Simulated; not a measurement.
# YbCu4Au (F-43m): energies of magnetic orders

Aim: at the geometry relaxed with parallel moments, start YbCu4Au (F-43m) in several magnetic orders and compare their energies.

Method: DFT PBE, scalar-relativistic, plane waves, PAW.

## Step 1: The system as given

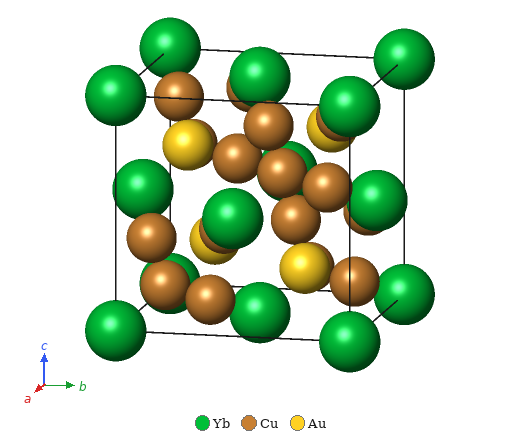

Start, viewed slightly off an axis; ytterbium green, copper orange, gold amber. Atoms on the faces are drawn again on the opposite ones. The cell drawn here is the conventional one.

As a file:

```
CELL_PARAMETERS angstrom
0.00000 3.57095 3.57095
3.57095 0.00000 3.57095
3.57095 3.57095 0.00000
ATOMIC_POSITIONS crystal
Yb 0.00000 0.00000 0.00000
Cu 0.37562 0.37562 0.37562
Cu 0.87313 0.37562 0.37562
Cu 0.37562 0.37562 0.87313
Cu 0.37562 0.87313 0.37562
Au 0.75000 0.75000 0.75000
```

An earlier run at PBE left this cell at 15.179 Å³/atom and -0.01 GPa (10×10×10 mesh).

## Step 2: Ferrimagnetic, in the cell as typed

Contents of input.yaml:

```yaml
crystal:
  lattice:
    - [0.0, 3.5709515431, 3.5709515431]
    - [3.5709515431, 0.0, 3.5709515431]
    - [3.5709515431, 3.5709515431, 0.0]
  atoms:
    - { symbol: Yb, position: [0.0, 0.0, 0.0], spin: 1.0 }
    - { symbol: Cu, position: [0.3756227124, 0.3756227124, 0.3756227124], spin: -1.0 }
    - { symbol: Cu, position: [0.8731318627, 0.3756227124, 0.3756227124], spin: -1.0 }
    - { symbol: Cu, position: [0.3756227124, 0.3756227124, 0.8731318627], spin: -1.0 }
    - { symbol: Cu, position: [0.3756227124, 0.8731318627, 0.3756227124], spin: -1.0 }
    - { symbol: Au, position: [0.75, 0.75, 0.75] }
basis:
  ecutwfc: 420
  ecutrho_ratio: 4
kpoints:
  mp_grid: { grid: [10, 10, 10] }
hamiltonian:
  xc: pbe
scf:
  occupations: { method: gaussian, width: 0.05 }
  lower_state_search: "off"
output:
  forces: true
  stress: true
  eigenvalues: true
  populations: true
magnetization:
  spin_polarized: true
```

Started as:

```console
$ dft run input.yaml --threads 4 --pin off --max-ram 10240MiB --backend cpu --events-out ev --progress --plain --runs-dir out
```

The log of the run (excerpt; [...] marks lines left out):

```text
Warning: RAYON_NUM_THREADS=4 ignored (pool sized by the plan → 4); use --threads N
Yb: projections on atomic orbitals take those of the free atom [Kr 4d10] 4f14 5s2 5p6 5d0 6s2, of charge +0.00 (hamiltonian.pseudopotentials.projection_atoms); the dataset's partial waves leave at most 1.5e-4 of an orbital's norm unspanned inside its sphere
[...]
Pseudopotentials: kind: paw
Pseudopotential: Yb, paw, valence charge 24, recommended cutoff 420 eV (normal), Yb.paw
Pseudopotential: Cu, paw, valence charge 19, recommended cutoff 420 eV (normal), Cu.paw
Pseudopotential: Au, paw, valence charge 19, recommended cutoff 420 eV (normal), Au.paw
Functional definition: PBE
[...]
Crystal: 6 atoms, lattice volume = 91.071 Å³
Basis set: ecut = 420 eV, 1807 PW (Γ), exchange–correlation on 72×72×72 points (8 copies of the dense FFT grid, shifted against one another)
Bands: 75, of which v1, the nominal top of the filled ones, is band 60 counted from 1 (59 counted from 0)
Symmetry: 24 space group operations
Space group: F-43m (ITA 216), of the structure as read, at distance tolerance 4.5e-5 Å
Magnetic group: BNS 216.74 (UNI 1576), of the structure as read, at distance tolerance 4.5e-5 Å
k-points: 47 of 1000 (time reversal used)
[...]
Starting moments: Σ|m| = 5 μB on 5 of 6 sites
[...]
SCF iter   1: F=—  HF=-53454.746119 eV  |F-HF|=—  |Δ(HF+E_count)|=         —  Δρ=1.67e-1 (↑1.04e-1 ↓1.67e-1)  dr2=7.45e1  dr2_m=6.16e0  M=-0.989 μB ∫|m|=1.100 μB  β_m=0.30  ethr=3.10e-3  ⟨swp⟩=5.0  Hψ=28740  notcnv=0  defer=48
[...]
WARN: the starting moments were not kept: the SCF closed with an absolute magnetisation of 6.9e-6 μB, where they sum to 5 μB in size (5 sites). That is at most 0.1 of that sum. Measured as dr2_m measures the in/out step, that magnetisation stands 1.4e-11 eV from none, at or under the [...]
SCF converged after 30 iterations
Magnetization: -0.0000 μB (59.5000 up, 59.5000 down)
Absolute magnetization: 0.0000 μB (∫|ρ↑−ρ↓|, with the PAW one-centre terms)
Spin contamination: 0.0000 ħ² per cell (⟨S²⟩ above its minimum at these occupations)
Per-site moments (μB) at R_I (Å): [(1.804964426757906e-6, 1.2219187374721598), (-4.6786639375535117e-7, 1.0363918294037016), (-4.678663935405132e-7, 1.0363918294037016), (-4.6786639376729857e-7, 1.0363918294037016), (-4.678663933882104e-7, 1.0363918294037016), (-8.514718555156694e-8, [...]
Free energy (F): -53446.666447 eV
[...]
E sigma→0 (E₀):  -53446.662311 eV
Entropy (-TS):   -0.008271 eV (-1.379 meV/atom)
Fermi energy:    16.867630 eV
[...]
--- Forces (eV/Å), atoms counted from 1 ---
  atom   1  Yb    -0.00000000    -0.00000000     0.00000000
  atom   2  Cu    -0.00063830    -0.00063830    -0.00063830
  atom   3  Cu    -0.00063830     0.00063830     0.00063830
  atom   4  Cu     0.00063830     0.00063830    -0.00063830
  atom   5  Cu     0.00063830    -0.00063830     0.00063830
  atom   6  Au    -0.00000000     0.00000000    -0.00000000
[...]
--- Stress (GPa, compression-positive) ---
       -0.008671      -0.000000       0.000000
        0.000000      -0.008671      -0.000000
        0.000000      -0.000000      -0.008671
  P = ⅓ Tr σ = -0.0087 GPa (-0.087 kbar)
--- Band table (eV; the first three rows and the last of 94) ---
[...]
--- Löwdin populations: 6 sites ---
  site symbol       q [e]    m [muB]
     0     Yb     25.0711     0.0000
     1     Cu     18.6465    -0.0000
     2     Cu     18.6465    -0.0000
     3     Cu     18.6465    -0.0000
     4     Cu     18.6465    -0.0000
     5     Au     18.6490     0.0000
  spilling = 0.005831 (of n_electrons = 119.000000)
```

Run time: 46 s. Hardware: 4 threads of Intel Xeon Platinum 8259CL at 2.50GHz (Skylake/Cascade Lake), shared host; peak memory 0.87 GiB.

In short: volume 15.179 Å³/atom, pressure -0.01 GPa, a metal on this mesh, no moment left.

In this order, neighbours among magnetic atoms: 4.8 of 4.8 parallel, 0 of 4.8 parallel (shell by shell, nearest first).

## Step 3: Ferromagnetic, larger cell

Contents of input.yaml:

```yaml
crystal:
  lattice:
    - [0.0, 3.5709515431, -3.5709515431]
    - [0.0, 3.5709515431, 3.5709515431]
    - [7.1419030862, 0.0, 0.0]
  atoms:
    - { symbol: Yb, position: [0.0, 0.0, 0.0], spin: 1.0 }
    - { symbol: Cu, position: [0.0, 0.7512454249, 0.3756227124], spin: 1.0 }
    - { symbol: Cu, position: [0.0, 1.2487545751, 0.3756227124], spin: 1.0 }
    - { symbol: Cu, position: [0.2487545751, 1.0, 0.6243772876], spin: 1.0 }
    - { symbol: Cu, position: [-0.2487545751, 1.0, 0.6243772876], spin: 1.0 }
    - { symbol: Au, position: [0.0, 1.5, 0.75] }
    - { symbol: Yb, position: [0.5, 0.5, 0.5], spin: 1.0 }
    - { symbol: Cu, position: [0.5, 1.2512454249, 0.8756227124], spin: 1.0 }
    - { symbol: Cu, position: [0.5, 1.7487545751, 0.8756227124], spin: 1.0 }
    - { symbol: Cu, position: [0.7487545751, 1.5, 1.1243772876], spin: 1.0 }
    - { symbol: Cu, position: [0.2512454249, 1.5, 1.1243772876], spin: 1.0 }
    - { symbol: Au, position: [0.5, 2.0, 1.25] }
basis:
  ecutwfc: 420
  ecutrho_ratio: 4
kpoints:
  mp_grid: { grid: [6, 6, 4] }
hamiltonian:
  xc: pbe
scf:
  occupations: { method: gaussian, width: 0.05 }
  lower_state_search: "off"
output:
  forces: true
  stress: true
  eigenvalues: true
  populations: true
magnetization:
  spin_polarized: true
```

Started as:

```console
$ dft run input.yaml --threads 4 --pin off --max-ram 10240MiB --backend cpu --events-out ev --progress --plain --runs-dir out
```

The log of the run (excerpt; [...] marks lines left out):

```text
Warning: RAYON_NUM_THREADS=4 ignored (pool sized by the plan → 4); use --threads N
Yb: projections on atomic orbitals take those of the free atom [Kr 4d10] 4f14 5s2 5p6 5d0 6s2, of charge +0.00 (hamiltonian.pseudopotentials.projection_atoms); the dataset's partial waves leave at most 1.5e-4 of an orbital's norm unspanned inside its sphere
[...]
[... 5 set-up lines as earlier in the session ...]
[...]
Crystal: 12 atoms, lattice volume = 182.143 Å³
Basis set: ecut = 420 eV, 3579 PW (Γ), exchange–correlation on 72×72×96 points (8 copies of the dense FFT grid, shifted against one another)
Bands: 149, of which v1, the nominal top of the filled ones, is band 119 counted from 1 (118 counted from 0)
Symmetry: 16 space group operations
[...]
WARN: the starting moments were not kept: the SCF closed with an absolute magnetisation of 7.8e-5 μB, where they sum to 10 μB in size (10 sites). That is at most 0.1 of that sum. Measured as dr2_m measures the in/out step, that magnetisation stands 4.0e-10 eV from none, at or under the [...]
  atom   2  Cu     0.01417042    -0.01261695    -0.01261695
  atom   3  Cu     0.01417042     0.01261695     0.01261695
  atom   4  Cu    -0.01417042     0.01261695    -0.01261695
  atom   5  Cu    -0.01417042    -0.01261695     0.01261695
  atom   6  Au     0.00000000    -0.00000000    -0.00000000
  atom   7  Yb     0.00000000    -0.00000000     0.00000000
  atom   8  Cu     0.01417042    -0.01261695    -0.01261695
[...]
--- Stress (GPa, compression-positive) ---
        0.264704      -0.000000       0.000000
       -0.000000      -0.193551       0.000000
        0.000000       0.000000      -0.193551
  P = ⅓ Tr σ = -0.0408 GPa (-0.408 kbar)
--- Band table (eV; the first three rows and the last of 60) ---
[...]
--- Löwdin populations: 12 sites ---
  site symbol       q [e]    m [muB]
     0     Yb     25.0689    -0.0000
     1     Cu     18.6466    -0.0000
     2     Cu     18.6466    -0.0000
     3     Cu     18.6466    -0.0000
     4     Cu     18.6466    -0.0000
     5     Au     18.6472     0.0000
     6     Yb     25.0689    -0.0000
     7     Cu     18.6466    -0.0000
     8     Cu     18.6466    -0.0000
     9     Cu     18.6466    -0.0000
    10     Cu     18.6466    -0.0000
    11     Au     18.6472     0.0000
  spilling = 0.005862 (of n_electrons = 238.000000)
```

Wall time 2.1 min (4 threads of Intel Xeon Platinum 8259CL at 2.50GHz (Skylake/Cascade Lake), shared host); peak memory 1.6 GiB.

In short: volume 15.179 Å³/atom, pressure -0.04 GPa, a metal on this mesh, no moment left.

## Step 4: Antiferromagnetic, propagation vector (1, 0, 0)

input.yaml: that of step 3 with these lines changed.

```diff
@@ -12,7 +12,7 @@
     - { symbol: Au, position: [0.0, 1.5, 0.75] }
-    - { symbol: Yb, position: [0.5, 0.5, 0.5], spin: 1.0 }
-    - { symbol: Cu, position: [0.5, 1.2512454249, 0.8756227124], spin: 1.0 }
-    - { symbol: Cu, position: [0.5, 1.7487545751, 0.8756227124], spin: 1.0 }
-    - { symbol: Cu, position: [0.7487545751, 1.5, 1.1243772876], spin: 1.0 }
-    - { symbol: Cu, position: [0.2512454249, 1.5, 1.1243772876], spin: 1.0 }
+    - { symbol: Yb, position: [0.5, 0.5, 0.5], spin: -1.0 }
+    - { symbol: Cu, position: [0.5, 1.2512454249, 0.8756227124], spin: -1.0 }
+    - { symbol: Cu, position: [0.5, 1.7487545751, 0.8756227124], spin: -1.0 }
+    - { symbol: Cu, position: [0.7487545751, 1.5, 1.1243772876], spin: -1.0 }
+    - { symbol: Cu, position: [0.2512454249, 1.5, 1.1243772876], spin: -1.0 }
     - { symbol: Au, position: [0.5, 2.0, 1.25] }
```

Started as:

```console
$ dft run input.yaml --threads 4 --pin off --max-ram 10240MiB --backend cpu --events-out ev --progress --plain --runs-dir out
```

The log of the run (excerpt; [...] marks lines left out):

```text
Warning: RAYON_NUM_THREADS=4 ignored (pool sized by the plan → 4); use --threads N
Yb: projections on atomic orbitals take those of the free atom [Kr 4d10] 4f14 5s2 5p6 5d0 6s2, of charge +0.00 (hamiltonian.pseudopotentials.projection_atoms); the dataset's partial waves leave at most 1.5e-4 of an orbital's norm unspanned inside its sphere
[...]
[... 5 set-up lines as earlier in the session ...]
[...]
Crystal: 12 atoms, lattice volume = 182.143 Å³
Basis set: ecut = 420 eV, 3579 PW (Γ), exchange–correlation on 72×72×96 points (8 copies of the dense FFT grid, shifted against one another)
Bands: 149, of which v1, the nominal top of the filled ones, is band 119 counted from 1 (118 counted from 0)
Symmetry: 8 space group operations
[...]
WARN: the starting moments were not kept: the SCF closed with an absolute magnetisation of 3.0e-5 μB, where they sum to 10 μB in size (10 sites). That is at most 0.1 of that sum. Measured as dr2_m measures the in/out step, that magnetisation stands 5.6e-11 eV from none, at or under the [...]
  atom   2  Cu     0.01416940    -0.01261761    -0.01261761
  atom   3  Cu     0.01416940     0.01261761     0.01261761
  atom   4  Cu    -0.01416940     0.01261761    -0.01261761
  atom   5  Cu    -0.01416940    -0.01261761     0.01261761
  atom   6  Au    -0.00000000     0.00000000    -0.00000000
  atom   7  Yb     0.00000000    -0.00000000     0.00000000
  atom   8  Cu     0.01416940    -0.01261761    -0.01261761
[...]
--- Stress (GPa, compression-positive) ---
        0.264649      -0.000000       0.000000
       -0.000000      -0.193603       0.000000
        0.000000       0.000000      -0.193603
  P = ⅓ Tr σ = -0.0409 GPa (-0.409 kbar)
--- Band table (eV; the first three rows and the last of 60) ---
[...]
--- Löwdin populations: 12 sites ---
  site symbol       q [e]    m [muB]
     0     Yb     25.0689     0.0000
     1     Cu     18.6466     0.0000
     2     Cu     18.6466     0.0000
     3     Cu     18.6466     0.0000
     4     Cu     18.6466     0.0000
     5     Au     18.6472     0.0000
     6     Yb     25.0689    -0.0000
     7     Cu     18.6466    -0.0000
     8     Cu     18.6466    -0.0000
     9     Cu     18.6466    -0.0000
    10     Cu     18.6466    -0.0000
    11     Au     18.6472     0.0000
  spilling = 0.005862 (of n_electrons = 238.000000)
```

Wall time 68 s (4 threads of Intel Xeon Platinum 8259CL at 2.50GHz (Skylake/Cascade Lake), shared host); peak memory 1.5 GiB.

Read off: volume 15.179 Å³/atom, pressure -0.04 GPa, a metal on this mesh, no moment left.

In this order, neighbours among magnetic atoms: 3.2 of 4.8 parallel, 1.6 of 4.8 parallel (shell by shell, nearest first).

## Step 5: Antiferromagnetic, propagation vector (1, 0, 0)

Contents of input.yaml:

```yaml
crystal:
  lattice:
    - [0.0, 3.5709515431, -3.5709515431]
    - [0.0, 3.5709515431, 3.5709515431]
    - [7.1419030862, 0.0, 0.0]
  atoms:
    - { symbol: Yb, position: [0.0, 0.0, 0.0], spin: 1.0 }
    - { symbol: Cu, position: [0.0, 0.7512454249, 0.3756227124], spin: -1.0 }
    - { symbol: Cu, position: [0.0, 1.2487545751, 0.3756227124], spin: -1.0 }
    - { symbol: Cu, position: [0.2487545751, 1.0, 0.6243772876], spin: -1.0 }
    - { symbol: Cu, position: [-0.2487545751, 1.0, 0.6243772876], spin: -1.0 }
    - { symbol: Au, position: [0.0, 1.5, 0.75] }
    - { symbol: Yb, position: [0.5, 0.5, 0.5], spin: -1.0 }
    - { symbol: Cu, position: [0.5, 1.2512454249, 0.8756227124], spin: 1.0 }
    - { symbol: Cu, position: [0.5, 1.7487545751, 0.8756227124], spin: 1.0 }
    - { symbol: Cu, position: [0.7487545751, 1.5, 1.1243772876], spin: 1.0 }
    - { symbol: Cu, position: [0.2512454249, 1.5, 1.1243772876], spin: 1.0 }
    - { symbol: Au, position: [0.5, 2.0, 1.25] }
basis:
  ecutwfc: 420
  ecutrho_ratio: 4
kpoints:
  mp_grid: { grid: [6, 6, 4] }
hamiltonian:
  xc: pbe
scf:
  occupations: { method: gaussian, width: 0.05 }
  lower_state_search: "off"
output:
  forces: true
  stress: true
  eigenvalues: true
  populations: true
magnetization:
  spin_polarized: true
```

Started as:

```console
$ dft run input.yaml --threads 4 --pin off --max-ram 10240MiB --backend cpu --events-out ev --progress --plain --runs-dir out
```

The log of the run (excerpt; [...] marks lines left out):

```text
Warning: RAYON_NUM_THREADS=4 ignored (pool sized by the plan → 4); use --threads N
Yb: projections on atomic orbitals take those of the free atom [Kr 4d10] 4f14 5s2 5p6 5d0 6s2, of charge +0.00 (hamiltonian.pseudopotentials.projection_atoms); the dataset's partial waves leave at most 1.5e-4 of an orbital's norm unspanned inside its sphere
[...]
[... 5 set-up lines as earlier in the session ...]
[...]
Crystal: 12 atoms, lattice volume = 182.143 Å³
Basis set: ecut = 420 eV, 3579 PW (Γ), exchange–correlation on 72×72×96 points (8 copies of the dense FFT grid, shifted against one another)
Bands: 149, of which v1, the nominal top of the filled ones, is band 119 counted from 1 (118 counted from 0)
[... 1 set-up line as earlier in the session ...]
[...]
WARN: the starting moments were not kept: the SCF closed with an absolute magnetisation of 6.9e-6 μB, where they sum to 10 μB in size (10 sites). That is at most 0.1 of that sum. Measured as dr2_m measures the in/out step, that magnetisation stands 1.8e-12 eV from none, at or under the [...]
  atom   2  Cu     0.01417035    -0.01261616    -0.01261616
  atom   3  Cu     0.01417035     0.01261616     0.01261616
  atom   4  Cu    -0.01417035     0.01261616    -0.01261616
  atom   5  Cu    -0.01417035    -0.01261616     0.01261616
  atom   6  Au    -0.00000000     0.00000000    -0.00000000
  atom   7  Yb     0.00000000     0.00000000     0.00000000
  atom   8  Cu     0.01417035    -0.01261616    -0.01261616
[...]
--- Stress (GPa, compression-positive) ---
        0.264623      -0.000000       0.000000
       -0.000000      -0.193612       0.000000
        0.000000       0.000000      -0.193612
  P = ⅓ Tr σ = -0.0409 GPa (-0.409 kbar)
--- Band table (eV; the first three rows and the last of 60) ---
[...]
--- Löwdin populations: 12 sites ---
  site symbol       q [e]    m [muB]
     0     Yb     25.0689     0.0000
     1     Cu     18.6466     0.0000
     2     Cu     18.6466     0.0000
     3     Cu     18.6466     0.0000
     4     Cu     18.6466     0.0000
     5     Au     18.6472    -0.0000
     6     Yb     25.0689    -0.0000
     7     Cu     18.6466    -0.0000
     8     Cu     18.6466    -0.0000
     9     Cu     18.6466    -0.0000
    10     Cu     18.6466    -0.0000
    11     Au     18.6472    -0.0000
  spilling = 0.005862 (of n_electrons = 238.000000)
```

Wall time 67 s (4 threads of Intel Xeon Platinum 8259CL at 2.50GHz (Skylake/Cascade Lake), shared host); peak memory 1.5 GiB.

Result: volume 15.179 Å³/atom, pressure -0.04 GPa, a metal on this mesh, no moment left.

In this order, neighbours among magnetic atoms: 3.2 of 4.8 parallel, 3.2 of 4.8 parallel (shell by shell, nearest first).

## Step 6: Ferromagnetic, larger cell

Contents of input.yaml:

```yaml
crystal:
  lattice:
    - [-3.5709515431, -3.5709515431, 7.1419030862]
    - [-7.1419030862, -3.5709515431, 3.5709515431]
    - [-3.5709515431, -7.1419030862, 3.5709515431]
  atoms:
    - { symbol: Yb, position: [0.0, 0.0, 0.0], spin: 1.0 }
    - { symbol: Cu, position: [0.9390567811, -0.5634340687, -0.5634340687], spin: 1.0 }
    - { symbol: Cu, position: [1.4365659313, -0.5634340687, -1.0609432189], spin: 1.0 }
    - { symbol: Cu, position: [1.1878113562, -0.8121886438, -0.8121886438], spin: 1.0 }
    - { symbol: Cu, position: [1.4365659313, -1.0609432189, -0.5634340687], spin: 1.0 }
    - { symbol: Au, position: [1.875, -1.125, -1.125] }
    - { symbol: Yb, position: [0.5, 0.5, 0.5], spin: 1.0 }
    - { symbol: Cu, position: [1.4390567811, -0.0634340687, -0.0634340687], spin: 1.0 }
    - { symbol: Cu, position: [1.9365659313, -0.0634340687, -0.5609432189], spin: 1.0 }
    - { symbol: Cu, position: [1.6878113562, -0.3121886438, -0.3121886438], spin: 1.0 }
    - { symbol: Cu, position: [1.9365659313, -0.5609432189, -0.0634340687], spin: 1.0 }
    - { symbol: Au, position: [2.375, -0.625, -0.625] }
basis:
  ecutwfc: 420
  ecutrho_ratio: 4
kpoints:
  mp_grid: { grid: [8, 8, 8] }
hamiltonian:
  xc: pbe
scf:
  occupations: { method: gaussian, width: 0.05 }
  lower_state_search: "off"
output:
  forces: true
  stress: true
  eigenvalues: true
  populations: true
magnetization:
  spin_polarized: true
```

Started as:

```console
$ dft run input.yaml --threads 4 --pin off --max-ram 10240MiB --backend cpu --events-out ev --progress --plain --runs-dir out
```

The log of the run (excerpt; [...] marks lines left out):

```text
Warning: RAYON_NUM_THREADS=4 ignored (pool sized by the plan → 4); use --threads N
[...]
Yb: projections on atomic orbitals take those of the free atom [Kr 4d10] 4f14 5s2 5p6 5d0 6s2, of charge +0.00 (hamiltonian.pseudopotentials.projection_atoms); the dataset's partial waves leave at most 1.5e-4 of an orbital's norm unspanned inside its sphere
[...]
[... 5 set-up lines as earlier in the session ...]
[...]
Crystal: 12 atoms, lattice volume = 182.143 Å³
Basis set: ecut = 420 eV, 3579 PW (Γ), FFT grids on a1−a3, a2−a3, a3, exchange–correlation on 72×72×120 points (8 copies of the dense FFT grid, shifted against one another)
Bands: 149, of which v1, the nominal top of the filled ones, is band 119 counted from 1 (118 counted from 0)
Symmetry: 12 space group operations
[...]
WARN: the starting moments were not kept: the SCF closed with an absolute magnetisation of 3.2e-5 μB, where they sum to 10 μB in size (10 sites). That is at most 0.1 of that sum. Measured as dr2_m measures the in/out step, that magnetisation stands 2.5e-11 eV from none, at or under the [...]
  atom   2  Cu    -0.00228375    -0.00228375     0.00456220
  atom   3  Cu    -0.00228375    -0.00456220     0.00228375
  atom   4  Cu     0.00360781     0.00360781    -0.00360781
  atom   5  Cu    -0.00456220    -0.00228375     0.00228375
  atom   6  Au     0.00559512     0.00559512    -0.00559512
  atom   7  Yb    -0.00007428    -0.00007428     0.00007428
  atom   8  Cu    -0.00228375    -0.00228375     0.00456220
[...]
--- Stress (GPa, compression-positive) ---
       -0.024478       0.092846      -0.092846
        0.092846      -0.024478      -0.092846
       -0.092846      -0.092846      -0.024478
  P = ⅓ Tr σ = -0.0245 GPa (-0.245 kbar)
--- Band table (eV; the first three rows and the last of 130) ---
[...]
--- Löwdin populations: 12 sites ---
  site symbol       q [e]    m [muB]
     0     Yb     25.0705     0.0000
     1     Cu     18.6457     0.0000
     2     Cu     18.6457     0.0000
     3     Cu     18.6497     0.0000
     4     Cu     18.6457     0.0000
     5     Au     18.6493    -0.0000
     6     Yb     25.0705     0.0000
     7     Cu     18.6457     0.0000
     8     Cu     18.6457     0.0000
     9     Cu     18.6497     0.0000
    10     Cu     18.6457     0.0000
    11     Au     18.6493    -0.0000
  spilling = 0.005827 (of n_electrons = 238.000000)
```

Wall time 4.6 min (4 threads of Intel Xeon Platinum 8259CL at 2.50GHz (Skylake/Cascade Lake), shared host); peak memory 2.6 GiB.

In short: volume 15.179 Å³/atom, pressure -0.02 GPa, no gap, no moment left.

(Part 1 of 2 ends here.)
